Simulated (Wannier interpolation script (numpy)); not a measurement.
# Hall conductivity of ferromagnetic FePt

Tetraferroplatinum (FePt) in the tetragonal space group P4/mmm, with a = 2.724 Å and c = 3.720 Å. The ferromagnetic state has a spin moment of 3.33 μB a primitive cell. The sum runs over 65 × 65 × 52 k-points of a Wannier model, built from a PBE run with spin–orbit coupling in Quantum ESPRESSO on 5 × 5 × 4 points, with Fermi occupations at 300 K. Moments lie along the c axis. The conductivity is counted along the magnetisation, which points against the majority spins.

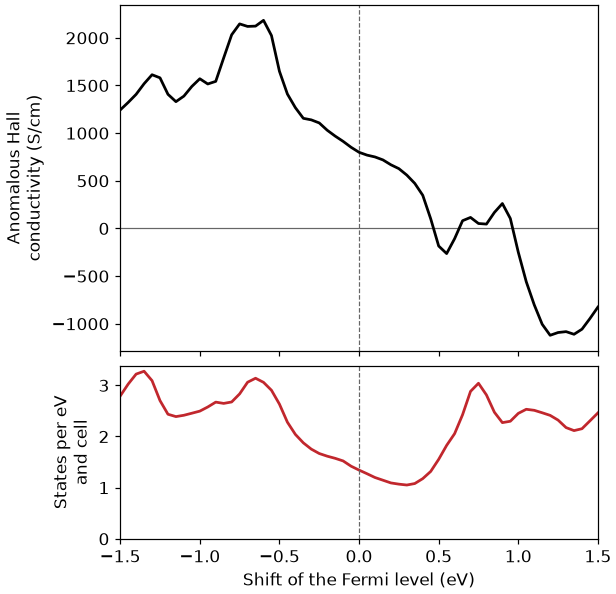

At the Fermi level the anomalous Hall conductivity is 798 S/cm. Within 0.1 eV to either side it lies between 750 and 913 S/cm. The curve crosses zero at about +0.45, +0.65 and +0.95 eV. The curve lies farthest from zero at −0.60 eV, with 2180 S/cm. Other potentials or Wannier functions can move such values by a tenth or more. Small kinks in the curve can come from the finite mesh. The lower panel shows the density of states on the same axis. The shift moves the filling alone; the bands stay those of the pure crystal. This is the intrinsic part alone; skew scattering and side jump are left out.

Unless a measurement is named, the values are calculated.

Measured cost of this study's runs, whether or not they are used above (PBE, spin-orbit, FePt, 2 atoms, cutoff 1251.7 eV), on shared hosts:

| program | run | k-mesh | hardware | wall time |
| --- | --- | --- | --- | --- |
| Quantum ESPRESSO's pw.x | SCF | 8×8×6 | 2 MPI ranks of Arm Neoverse V2 | 1.8 min |
| Quantum ESPRESSO's pw.x | states at fixed density | 5×5×4 | 2 MPI ranks of Arm Neoverse V2 | 4.7 min |
| Wannier interpolation script | sums over meshes up to 65×65×52 | 5×5×4 | 2 threads of Arm Neoverse V2 | 58 s |

Each time is that of one step. Some steps read the files of earlier runs, which need not all be listed here.
